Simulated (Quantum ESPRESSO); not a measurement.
# Electron–phonon coupling in Mo

Mo (space group Im3̄m, No. 229), a = 3.130 Å. Computed with PBEsol in Quantum ESPRESSO: phonons by linear response on 4 × 4 × 4 wavevectors, at the computed lattice constants.

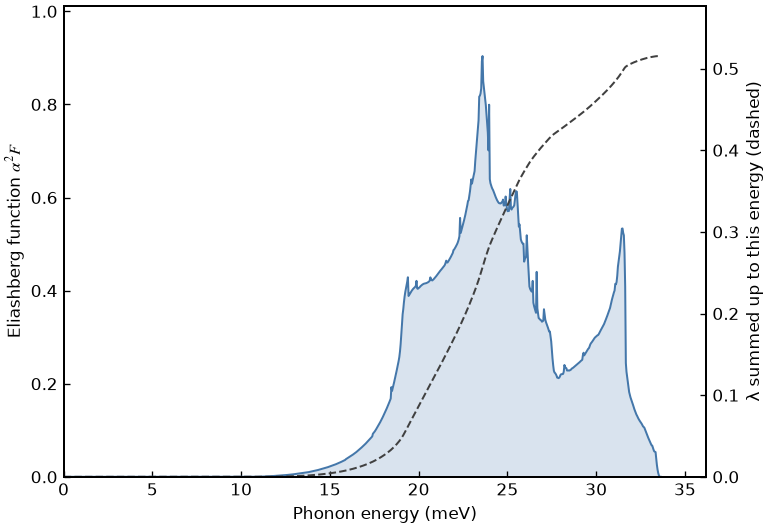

α²F counts the phonons at each energy, weighted by how strongly they scatter electrons at the Fermi level; λ is twice the integral of α²F(ω)/ω. The dashed line ends at λ = 0.51. Phonons under 23.6 meV supply half of it. The logarithmic mean of the phonon energies, weighted by the coupling, is 23.6 meV.

Measured cost of this study's runs, whether or not they are used above (PBEsol, Mo, 1 atom, k-mesh 16×16×16, cutoff 80 Ry, q-mesh 4×4×4), on shared hosts:

| program | run | hardware | wall time |
| --- | --- | --- | --- |
| Quantum ESPRESSO's ph.x | phonons by linear response | 4 MPI ranks of Arm Neoverse V1 | 52 min |
| Quantum ESPRESSO's matdyn.x | phonon density of states, Eliashberg function | 1 thread of Arm Neoverse V1 | 48 s |

Each time is that of one step. Some steps read the files of earlier runs, which need not all be listed here.

[This study's Quantum ESPRESSO runs used version 7.5.]
